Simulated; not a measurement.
# MgCdF4: what a guessed cell relaxes into, part 2 of 4

The task: take a trial cell of MgCdF4 to zero force and stress.

DFT PBE, scalar-relativistic, plane waves, PAW. The steps go on from the part before.

### Step 4. Rough relaxation on the coarse mesh

Input file input.yaml:

```yaml
crystal:
  lattice:
    - [4.96704694, 0.0, 0.0]
    - [-2.48352347, 4.30158883, 0.0]
    - [0.0, 0.0, 4.07124813]
  atoms:
    - { symbol: Mg, position: [0.0, 0.0, 0.0] }
    - { symbol: Cd, position: [0.33333333, 0.66666667, 0.0] }
    - { symbol: F, position: [0.66666667, 0.33333333, 0.0] }
    - { symbol: F, position: [0.99950701, 0.4997535, 0.5] }
    - { symbol: F, position: [0.5002465, 0.4997535, 0.5] }
    - { symbol: F, position: [0.5002465, 0.00049299, 0.5] }
basis:
  ecutwfc: 420
kpoints:
  mp_grid: { grid: [6, 6, 4] }
hamiltonian:
  xc: pbe
scf:
  occupations: { method: gaussian, width: 0.1 }
  lower_state_search: "off"
output:
  forces: true
  stress: true
  eigenvalues: true
relax:
  adjacent_minimum: "off"
  f_tol: 0.04
  max_steps: 70
  cell: { stress_tol: 0.4 }
```

On the command line:

```bash
dft run input.yaml --threads 1 --pin off --max-ram 2560MiB --backend cpu --events-out ev --progress --plain --runs-dir out
```

Output:

```text
Warning: RAYON_NUM_THREADS=1 ignored (pool sized by the plan → 1); use --threads N
Engine: dft, aarch64-unknown-linux-gnu
Pseudopotentials: kind: paw
Pseudopotential: Mg, paw, valence charge 10, recommended cutoff 420 eV (normal), Mg.paw
Pseudopotential: Cd, paw, valence charge 20, recommended cutoff 420 eV (normal), Cd.paw
Pseudopotential: F, paw, valence charge 7, recommended cutoff 420 eV (normal), F.paw
Functional definition: PBE
  parameter kappa = 0.804
  parameter beta = 0.06672455060314922
  exchange = pbe_x(kappa = kappa, mu = beta*pi^2/3)
  correlation = pbe_c(beta = beta)
Crystal: 6 atoms, lattice volume = 86.987 Å³
Basis set: ecut = 420 eV, 1675 PW (Γ), exchange–correlation on 72×72×60 points (8 copies of the dense FFT grid, shifted against one another)
Bands: 35, of which v1, the nominal top of the filled ones, is band 29 counted from 1 (28 counted from 0)
Symmetry: 12 space group operations
Space group: P-6m2 (ITA 187), of the structure as read, at distance tolerance 4.4e-5 Å
k-points: 21 of 144 (time reversal used)
Non-local potential: Mg, projectors of the file, l = 0: 3, l = 1: 2, l = 2: 1
Non-local potential: Cd, projectors of the file, l = 0: 3, l = 1: 2, l = 2: 2, l = 3: 1
Non-local potential: F, projectors of the file, l = 0: 2, l = 1: 2, l = 2: 1
PAW form: soft (Blöchl's): semilocal exchange-correlation on the pseudo side does not see the compensation charge
PAW one-centre angular grid: Mg, 110 points (default); XC on 64 Gauss nodes
PAW one-centre angular grid: Cd, 590 points (default); XC on 64 Gauss nodes
PAW one-centre angular grid: F, 110 points (default); XC on 64 Gauss nodes
Initial density: superposition of atomic densities (neutral atoms: chi_scale 0, normalization atom), corrected by the library's trained network
Initial wavefunctions: pseudopotential atomic-orbital guess
Functional: x = pbe(κ = 0.804, μ = 0.2195149727645171), c = pbe(β = 0.06672455060314922)
SCF iter   1: F=—  HF=-13407.170922 eV  |F-HF|=—  |Δ(HF+E_count)|=         —  Δρ=8.67e-3  dr2=2.40e-2  ethr=1.77e-3  ⟨swp⟩=5.9  Hψ=2788  notcnv=0  defer=4
preconditioner: auto → LDOS  [insulator: Δε(μ)=0.284 eV  Ē_g=12.110 eV  σ=0.100 eV  W_gap=0.76  n_scr=26 (ndim 8)  ℏωp=25.8 eV  f_vac=0.082  D(μ)=2.41/eV (n_scr^D=20)  ε∞_Penn≈5.5  β→1.0]
SCF iter   2: F=—  HF=-13407.166949 eV  |F-HF|=—  |Δ(HF+E_count)|=   3.97e-3  Δρ=3.02e-3  dr2=7.74e-3  ethr=4.13e-5  ⟨swp⟩=2.1  Hψ=1436  notcnv=0  defer=33
SCF iter   3: F=—  HF=-13407.165995 eV  |F-HF|=—  |Δ(HF+E_count)|=   9.54e-4  Δρ=1.89e-3  dr2=2.70e-3  ethr=1.34e-5  ⟨swp⟩=2.0  Hψ=1149  notcnv=0  defer=33
SCF iter   4: F=—  HF=-13407.165458 eV  |F-HF|=—  |Δ(HF+E_count)|=   5.37e-4  Δρ=7.44e-4  dr2=3.93e-4  ethr=4.66e-6  ⟨swp⟩=2.0  Hψ=1005  notcnv=0  defer=33
SCF iter   5: F=—  HF=-13407.165393 eV  |F-HF|=—  |Δ(HF+E_count)|=   6.53e-5  Δρ=8.26e-5  dr2=3.54e-6  ethr=6.78e-7  ⟨swp⟩=2.0  Hψ=822  notcnv=0  defer=33
SCF iter   6: F=—  HF=-13407.165367 eV  |F-HF|=—  |Δ(HF+E_count)|=   2.56e-5  Δρ=2.35e-5  dr2=2.83e-7  ethr=6.11e-9  ⟨swp⟩=2.0  Hψ=1101  notcnv=0  defer=33
SCF iter   7: F=-13407.165368 eV  HF=-13407.165368 eV  |F-HF|=1.26e-9  |Δ(HF+E_count)|=   2.76e-7  Δρ=4.79e-6  dr2=1.35e-8  ethr=1.72e-10  ⟨swp⟩=8.7  Hψ=3180  notcnv=0
SCF 1 converged in 7 iterations: F = -13407.165368 eV  dr2 = 1.35e-8
relax step   1: F+E_penalty+E_count = -13407.16536774 eV  Δ(F+E_penalty+E_count) = +0.000e0 eV  max|allowed force component| = 8.227e-1 eV/Å  Δτ_max = 0.0000 Å  P = -5.865 GPa  Ω = 86.987 Å³  (7 SCF iters, dr2 threshold 1.00e-7 eV, accepted)
Crystal: 6 atoms, lattice volume = 83.157 Å³
Basis set: ecut = 420 eV, 1639 PW (Γ), exchange–correlation on 72×72×60 points (8 copies of the dense FFT grid, shifted against one another)
Initial density: handed on by an earlier stage of this run
Initial wavefunctions: those handed on with the density
iter 1 solved again at ethr=1.63e-4 eV; its pass at ethr=3.10e-3 eV (dr2=9.45e-2 eV) is discarded
SCF iter   1: F=—  HF=-13407.650668 eV  |F-HF|=—  |Δ(HF+E_count)|=         —  Δρ=1.43e-2  dr2=9.47e-2  ethr=1.63e-4  ⟨swp⟩=1.0  Hψ=3442  notcnv=0
preconditioner: auto → LDOS  [insulator: Δε(μ)=0.191 eV  Ē_g=12.404 eV  σ=0.100 eV  W_gap=0.55  n_scr=26 (ndim 8)  ℏωp=26.4 eV  f_vac=0.070  D(μ)=1.92/eV (n_scr^D=8)  ε∞_Penn≈5.5  β→1.0]
SCF iter   2: F=—  HF=-13407.633301 eV  |F-HF|=—  |Δ(HF+E_count)|=   1.74e-2  Δρ=8.00e-3  dr2=3.75e-2  ethr=1.63e-4  ⟨swp⟩=2.0  Hψ=1392  notcnv=0
SCF iter   3: F=—  HF=-13407.626200 eV  |F-HF|=—  |Δ(HF+E_count)|=   7.10e-3  Δρ=4.79e-3  dr2=1.50e-2  ethr=6.46e-5  ⟨swp⟩=2.0  Hψ=1530  notcnv=0  defer=10
SCF iter   4: F=—  HF=-13407.625390 eV  |F-HF|=—  |Δ(HF+E_count)|=   8.09e-4  Δρ=3.13e-3  dr2=5.39e-3  ethr=2.59e-5  ⟨swp⟩=2.0  Hψ=807  notcnv=0  defer=10
SCF iter   5: F=—  HF=-13407.625613 eV  |F-HF|=—  |Δ(HF+E_count)|=   2.23e-4  Δρ=1.49e-3  dr2=1.54e-3  ethr=9.30e-6  ⟨swp⟩=2.0  Hψ=927  notcnv=0  defer=10
SCF iter   6: F=—  HF=-13407.625485 eV  |F-HF|=—  |Δ(HF+E_count)|=   1.28e-4  Δρ=4.08e-4  dr2=5.65e-5  ethr=2.65e-6  ⟨swp⟩=2.0  Hψ=906  notcnv=0  defer=10
SCF iter   7: F=—  HF=-13407.625525 eV  |F-HF|=—  |Δ(HF+E_count)|=   3.99e-5  Δρ=7.68e-5  dr2=1.97e-6  ethr=9.74e-8  ⟨swp⟩=2.0  Hψ=1108  notcnv=0  defer=10
SCF iter   8: F=-13407.625528 eV  HF=-13407.625528 eV  |F-HF|=4.68e-9  |Δ(HF+E_count)|=   2.88e-6  Δρ=1.03e-5  dr2=5.98e-8  ethr=1.03e-9  ⟨swp⟩=8.1  Hψ=3208  notcnv=0
SCF 2 converged in 8 iterations: F = -13407.625528 eV  dr2 = 5.98e-8
relax step   2: F+E_penalty+E_count = -13407.62552752 eV  Δ(F+E_penalty+E_count) = -4.602e-1 eV  max|allowed force component| = 1.278e-1 eV/Å  Δτ_max = 0.0537 Å  P = -2.342 GPa  Ω = 83.157 Å³  energy of the carried Pulay correction = +1.497e-2 eV  (8 SCF iters, dr2 threshold 6.00e-7 eV, accepted)
Crystal: 6 atoms, lattice volume = 81.107 Å³
Basis set: ecut = 420 eV, 1555 PW (Γ), exchange–correlation on 72×72×60 points (8 copies of the dense FFT grid, shifted against one another)
iter 1 solved again at ethr=1.00e-4 eV; its pass at ethr=3.10e-3 eV (dr2=5.81e-2 eV) is discarded
SCF iter   1: F=—  HF=-13407.833933 eV  |F-HF|=—  |Δ(HF+E_count)|=         —  Δρ=1.02e-2  dr2=5.90e-2  ethr=1.00e-4  ⟨swp⟩=1.0  Hψ=3470  notcnv=0
preconditioner: auto → LDOS  [metal: Δε(μ)=0.013 eV  Ē_g=12.543 eV  σ=0.100 eV  W_gap=0.07  n_scr=26 (ndim 8)  ℏωp=26.7 eV  f_vac=0.065  D(μ)=2.25/eV (n_scr^D=20)  β→1.0]
SCF iter   2: F=—  HF=-13407.824463 eV  |F-HF|=—  |Δ(HF+E_count)|=   9.47e-3  Δρ=5.15e-3  dr2=1.63e-2  ethr=1.00e-4  ⟨swp⟩=2.0  Hψ=1428  notcnv=0
SCF iter   3: F=—  HF=-13407.822582 eV  |F-HF|=—  |Δ(HF+E_count)|=   1.88e-3  Δρ=2.72e-3  dr2=4.29e-3  ethr=2.81e-5  ⟨swp⟩=2.0  Hψ=1378  notcnv=0
SCF iter   4: F=—  HF=-13407.822485 eV  |F-HF|=—  |Δ(HF+E_count)|=   9.75e-5  Δρ=1.58e-3  dr2=1.57e-3  ethr=7.39e-6  ⟨swp⟩=2.0  Hψ=806  notcnv=0
SCF iter   5: F=—  HF=-13407.822525 eV  |F-HF|=—  |Δ(HF+E_count)|=   4.04e-5  Δρ=5.60e-4  dr2=1.73e-4  ethr=2.71e-6  ⟨swp⟩=1.4  Hψ=717  notcnv=0
SCF iter   6: F=—  HF=-13407.822569 eV  |F-HF|=—  |Δ(HF+E_count)|=   4.43e-5  Δρ=1.65e-4  dr2=1.81e-5  ethr=2.98e-7  ⟨swp⟩=2.4  Hψ=1047  notcnv=0
SCF iter   7: F=-13407.822569 eV  HF=-13407.822569 eV  |F-HF|=2.15e-7  |Δ(HF+E_count)|=   7.75e-7  Δρ=2.04e-5  dr2=3.24e-7  ethr=1.03e-9  ⟨swp⟩=7.6  Hψ=3567  notcnv=0
SCF 3 converged in 7 iterations: F = -13407.822569 eV  dr2 = 3.24e-7
relax step   3: F+E_penalty+E_count = -13407.82256884 eV  Δ(F+E_penalty+E_count) = -1.970e-1 eV  max|allowed force component| = 4.992e-2 eV/Å  Δτ_max = 0.0121 Å  P = +0.853 GPa  Ω = 81.107 Å³  energy of the carried Pulay correction = +2.327e-2 eV  (7 SCF iters, dr2 threshold 6.00e-7 eV, accepted)
[... 12 lines left out ...]
relax step   4: F+E_penalty+E_count = -13407.83458307 eV  Δ(F+E_penalty+E_count) = -1.201e-2 eV  max|allowed force component| = 3.089e-3 eV/Å  Δτ_max = 0.0118 Å  P = +0.118 GPa  Ω = 82.758 Å³  energy of the carried Pulay correction = +1.657e-2 eV  (7 SCF iters, dr2 threshold 6.00e-7 eV, accepted)
[... 11 lines left out ...]
relax step   5: F+E_penalty+E_count = -13407.84198551 eV  Δ(F+E_penalty+E_count) = -7.402e-3 eV  max|allowed force component| = 1.525e-3 eV/Å  Δτ_max = 0.0000 Å  P = +0.199 GPa  Ω = 82.758 Å³  stress off target by 6.27e-1 GPa  SCF on the basis re-selected at this cell (its energy is not comparable with the rows above)  (6 SCF iters)
[... 12 lines left out ...]
relax step   6: F+E_penalty+E_count = -13407.84304270 eV  Δ(F+E_penalty+E_count) = -1.057e-3 eV  max|allowed force component| = 2.318e-5 eV/Å  Δτ_max = 0.0034 Å  P = +0.114 GPa  Ω = 83.311 Å³  energy of the carried Pulay correction = -2.238e-3 eV  (6 SCF iters, dr2 threshold 6.00e-7 eV, accepted)
iter 1 solved again at ethr=2.13e-7 eV; its pass at ethr=3.10e-3 eV (dr2=1.23e-4 eV) is discarded
SCF iter   1: F=—  HF=-13407.845392 eV  |F-HF|=—  |Δ(HF+E_count)|=         —  Δρ=1.14e-4  dr2=1.73e-6  ethr=2.13e-7  ⟨swp⟩=3.0  Hψ=4694  notcnv=0
preconditioner: auto → LDOS  [metal: Δε(μ)=0.059 eV  Ē_g=12.396 eV  σ=0.100 eV  W_gap=0.31  n_scr=26 (ndim 8)  ℏωp=26.4 eV  f_vac=0.069  D(μ)=2.15/eV (n_scr^D=8)  β→1.0]
SCF iter   2: F=—  HF=-13407.845413 eV  |F-HF|=—  |Δ(HF+E_count)|=   2.10e-5  Δρ=5.39e-5  dr2=1.42e-6  ethr=2.99e-9  ⟨swp⟩=2.0  Hψ=1347  notcnv=0
SCF iter   3: F=—  HF=-13407.845413 eV  |F-HF|=—  |Δ(HF+E_count)|=   4.19e-7  Δρ=1.32e-5  dr2=9.04e-8  ethr=2.45e-9  ⟨swp⟩=2.2  Hψ=1161  notcnv=0
SCF iter   4: F=—  HF=-13407.845413 eV  |F-HF|=—  |Δ(HF+E_count)|=   4.71e-8  Δρ=4.40e-6  dr2=9.68e-9  ethr=1.56e-10  ⟨swp⟩=2.6  Hψ=1249  notcnv=0
SCF iter   5: F=—  HF=-13407.845413 eV  |F-HF|=—  |Δ(HF+E_count)|=   3.17e-9  Δρ=2.64e-6  dr2=5.74e-9  ethr=6.62e-12  ⟨swp⟩=4.0  Hψ=2171  notcnv=0
SCF iter   6: F=-13407.845413 eV  HF=-13407.845413 eV  |F-HF|=3.09e-11  |Δ(HF+E_count)|=  3.98e-10  Δρ=6.41e-7  dr2=1.55e-10  ethr=6.62e-12  ⟨swp⟩=4.0  Hψ=2320  notcnv=0
SCF 7 converged in 6 iterations: F = -13407.845413 eV  dr2 = 1.55e-10
relax step   7: F+E_penalty+E_count = -13407.84541276 eV  Δ(F+E_penalty+E_count) = -2.370e-3 eV  max|allowed force component| = 5.821e-4 eV/Å  Δτ_max = 0.0000 Å  P = +0.174 GPa  Ω = 83.311 Å³  stress off target by 2.38e-1 GPa  SCF on the basis re-selected at this cell (its energy is not comparable with the rows above)  (6 SCF iters)
basis re-selected at this cell: Δ(F+E_penalty+E_count) = -2.370e-3 eV, ΔP = +0.061 GPa vs the last step (what re-selecting the basis moved, of the pressure what is left beyond the Pulay correction that the steps carried, after the strain that the cell walked since its last selection, with what the two solves' SCF thresholds leave and, on support functions, any second-order correction that the steps lacked; it is no measure of the basis error at this ecutwfc). This SCF's stress stands 2.38e-1 GPa from its target on what of the cell is left free (relax.cell.stress_tol is 4.00e-1 GPa) and its largest allowed force component is 5.82e-4 eV/Å (relax.f_tol is 4.00e-2 eV/Å): within both
SCF converged after 6 iterations
Free energy (F): -13407.845413 eV
Harris-Foulkes:  -13407.845413 eV  (|F-HF|=3.09e-11)
Internal energy: -13407.834673 eV  (E = F + TS)
E sigma→0 (E₀):  -13407.840043 eV
Entropy (-TS):   -0.010740 eV (-1.790 meV/atom)
Fermi energy:    5.638446 eV
--- Per-component energies (eV) ---
  E_band       = -973.756396
  E_kinetic    = 1399.491781
  E_local      = -7484.740888  (includes V_loc(G=0)·N_el)
  E_nonlocal   = 424.679786
  E_hartree    = 3093.162113
  E_xc         = -521.507321
  E_vxc        = -663.608804  (∫ρ·V_xc dr)
  E_paw        = -5178.806495  (= ΣΔE_a)
  E_vpaw       = -835.911432  (= ΣTr[D̂ρ^β])
  E_aug_tail   = 0.008024  (compensation charges beyond the density's cutoff)
  E_ewald      = -5140.121673
  E_smearing   = -0.010740  (= −TS)
  E_closure    = 0.000000  (closes the sum)
  Σ components = -13407.845413   (vs F -13407.845413, Δ=0.00e0)
--- Forces (eV/Å), atoms counted from 1 ---
  atom   1  Mg    -0.00000000     0.00000000    -0.00000000
  atom   2  Cd     0.00000000     0.00000000    -0.00000000
  atom   3  F      0.00000000    -0.00000000     0.00000000
  atom   4  F     -0.00050411    -0.00029105    -0.00000000
  atom   5  F      0.00050411    -0.00029105     0.00000000
  atom   6  F      0.00000000     0.00058210     0.00000000
  max |Σ_I F_I| component: 1.75e-17 eV/Å
--- Stress (GPa, compression-positive) ---
        0.237870      -0.000000       0.000000
        0.000000       0.237870       0.000000
        0.000000       0.000000       0.047539
  P = ⅓ Tr σ = 0.1744 GPa (1.744 kbar)
--- Band table (eV; the first three rows and the last of 21) ---
  k-point 0: bands = ["-95.5610", "-72.5040", "-56.7281", "-56.7281", "-56.4759", "-39.2782", "-39.2456", "-39.2456", "-16.2736", "-15.3082", "-15.3082", "-14.2598", "-1.8769", "-1.8091", "-1.8091", "-1.7935", "-1.7935", "1.4900", "1.6559", "1.9056", "1.9056", "3.7657", "3.7657", "3.7861", "3.7861", "4.0448", "4.2626", "4.7869", "4.7869", "5.0972", "10.1613", "10.5794", "10.5794", "14.5567", "14.5567"]
  k-point 1: bands = ["-95.5609", "-72.5040", "-56.7279", "-56.7279", "-56.4773", "-39.2796", "-39.2455", "-39.2455", "-16.1543", "-15.3132", "-15.3132", "-14.3411", "-1.9456", "-1.9456", "-1.6434", "-1.5149", "-1.5149", "0.5983", "1.7753", "2.0686", "2.0686", "2.7264", "2.7264", "4.0621", "4.2589", "4.2589", "4.4310", "4.9557", "4.9557", "5.8072", "10.1058", "10.5964", "10.5964", "12.5321", "15.1619"]
  k-point 2: bands = ["-95.5609", "-72.5039", "-56.7278", "-56.7278", "-56.4787", "-39.2809", "-39.2454", "-39.2454", "-16.0196", "-15.3182", "-15.3182", "-14.4387", "-1.8588", "-1.8588", "-1.4729", "-1.4729", "-1.3286", "0.3427", "1.0046", "2.0398", "2.0398", "2.4431", "2.4431", "4.0794", "4.5662", "4.5662", "4.7066", "4.7066", "5.0046", "7.2527", "8.1606", "10.6304", "10.6304", "12.4461", "16.0718"]
  k-point 20: bands = ["-95.5609", "-72.5039", "-56.7278", "-56.7278", "-56.4787", "-39.2809", "-39.2454", "-39.2454", "-15.8499", "-15.5065", "-15.3245", "-14.4343", "-1.8178", "-1.7834", "-1.4913", "-1.4510", "-1.3222", "0.2410", "1.5867", "2.1070", "2.2799", "2.3979", "2.6002", "3.1620", "3.5644", "4.4596", "4.5012", "4.6760", "5.6972", "7.2701", "9.4036", "9.4173", "10.4706", "14.2492", "14.6513"]
--- Relaxed structure (5 steps of the walk, 5 accepted, 2 SCFs on fresh bases) ---
  F+E_penalty+E_count = -13407.84541276 eV   max|allowed force component| = 5.821e-4 eV/Å   (the final SCF, on the basis selected at the relaxed cell)
  cell:  # Å, volume = 83.3106 Å³
    - [5.157331420637655, 2.0870390843907903e-33, 7.196686497899276e-35]
    - [-2.5786657103188273, 4.466380026007898, -5.836266603041903e-18]
    - [5.898775833392913e-35, -5.5237472542819106e-18, 3.6167601911118017]
  atoms:
    - { symbol: Mg, position: [-2.988776147316891e-17, -7.418561053203815e-18, -5.288006654573503e-35] }
    - { symbol: Cd, position: [0.33333333333333337, 0.6666666666666669, 0.0] }
    - { symbol: F, position: [0.6666666666666667, 0.33333333333333337, -1.925929944387236e-34] }
    - { symbol: F, position: [1.0183265351702342, 0.5091632675851171, 0.5000000000000001] }
    - { symbol: F, position: [0.4908367324148828, 0.5091632675851171, 0.5000000000000001] }
    - { symbol: F, position: [0.4908367324148828, -0.018326535170234224, 0.5000000000000001] }
```

It took 47 s on 1 thread of Arm Neoverse V1, shared host; peak memory 0.35 GiB.

Step by step:

```csv
step,E - E(step 1) (eV/cell),largest force component (eV/Å),pressure (GPa),volume (Å³)
1,0.0000,0.8227,-5.86,86.99
2,-0.4602,0.1278,-2.34,83.16
3,-0.6572,0.0499,0.85,81.11
4,-0.6692,0.0031,0.12,82.76
5,-0.6766,0.0015,0.20,82.76
6,-0.6777,0.0000,0.11,83.31
7,-0.6800,0.0006,0.17,83.31
```

Step 1 is the start. Steps 5, 7 each repeat the geometry before them on a plane-wave basis chosen anew, so the energy can jump there without any move.

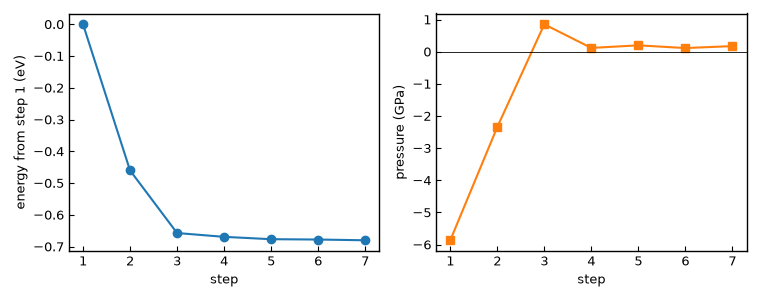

Energy and pressure along the relaxation.

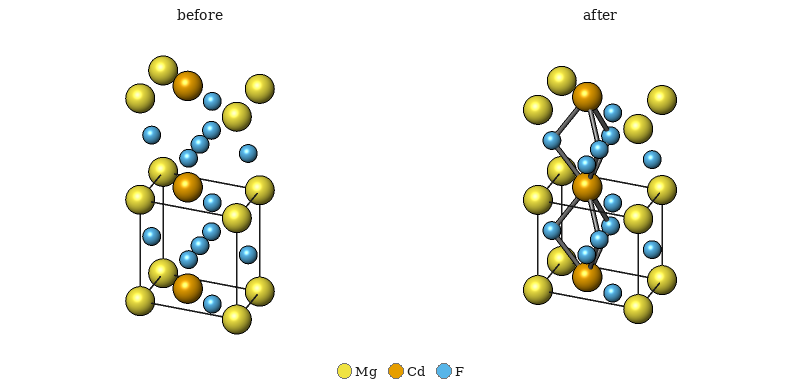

The structure before (left) and after (right) the relaxation, drawn at the same scale.

|  | before | after | change |
| --- | --- | --- | --- |
| a (Å) | 4.967 | 5.157 | +3.8 % |
| b (Å) | 4.967 | 5.157 | +3.8 % |
| c (Å) | 4.071 | 3.617 | -11.2 % |
| volume (Å³/atom) | 14.50 | 13.89 | -4.2 % |
| shortest distance (Å) | 2.480 | 2.291 | -7.6 % |
| space group (0.01 Å) | P-6m2 | P-6m2 | same |

The run keeps the 12 symmetry operations of the start, so it could not have lowered the symmetry.

(Part 2 of 4 ends here.)
